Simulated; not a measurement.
# CH3BOSi: single-point calculation

System: CH3BOSi.
Method: RKS PBE-D4/def2-TZVPP.

The geometry is a minimum found at another level. The geometry comes from this level: PBE0-D4/def2-TZVP.

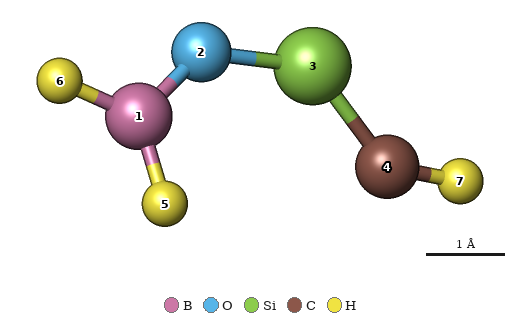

Fig. 1: The structure (ball-and-stick view, seen at a tilt; atoms are numbered from 1 in the order of the input). Bond lengths as drawn: B–H 1.20 Å, B–O 1.36 Å, C–H 1.08 Å, C–Si 1.66 Å and O–Si 1.63 Å.

## Input file
```yaml
crystal:
  periodic: [false, false, false]
  atoms:
    - {symbol: B, position_ang: [-1.007707, 1.122388, 0.573393]}
    - {symbol: O, position_ang: [0.264846, 0.695139, 0.811444]}
    - {symbol: Si, position_ang: [1.197521, -0.500894, 0.203728]}
    - {symbol: C, position_ang: [1.021862, -1.566385, -1.051327]}
    - {symbol: H, position_ang: [-1.683635, 0.547070, -0.230621]}
    - {symbol: H, position_ang: [-1.386288, 2.069408, 1.197385]}
    - {symbol: H, position_ang: [1.593391, -2.366736, -1.503993]}
basis:
  gaussian: {orbitals: def2-TZVPP}
hamiltonian: {xc: pbe, dispersion: d4}
```

Run on 2 threads of Arm Neoverse V1, 23 GiB of memory available, shared host.

Launch command:
```bash
dft run in.yaml --threads 2 --pin off --events-out ev --progress --plain --max-ram 4352MiB
```

## The program's output
```
Functional definition: PBE
  name "PBE"
  cite "Perdew, Burke & Ernzerhof, Phys. Rev. Lett. 77, 3865 (1996) doi:10.1103/PhysRevLett.77.3865"
  parent pbe
  parameter kappa = 0.804
  parameter beta = 0.06672455060314922
  exchange = pbe_x(kappa = kappa, mu = beta*pi^2/3)
  correlation = pbe_c(beta = beta)
965 factors; their error is unknown
mean field evaluation 1: about -11652.5539 eV, gradient 9.9e1 eV
mean field evaluation 2: about -11566.9102 eV, gradient 1.7e2 eV
mean field evaluation 4: about -11657.1424 eV, gradient 7.7e1 eV
mean field evaluation 8: about -11677.0863 eV, gradient 1.0e0 eV
mean field evaluation 16: about -11677.0647 eV, gradient 7.2e-3 eV
mean field -11677.06469867 eV, -429.1242126772 hartree, gradient 2.0e-5 eV, S^2 0.000000; 0 other end points of the search recorded, 0 dependent functions left out
reference -11677.06474037 eV, -429.1242142100 hartree; 18, 18 occupied and 159, 159 virtual orbitals, 965 factors
Total energy: -11677.19836386 eV, -429.1291247824 hartree
```

## Summary

| quantity | value |
| --- | --- |
| outcome | converged |
| total energy | −11677.1984 eV |
| mean-field energy | −11677.0647 eV |
| dispersion energy | −0.1336 eV |
| SCF solution under orbital rotations | stable |
| wall time | 2.3 s (CPU time 4 s) |
| peak memory | 0.17 GiB |
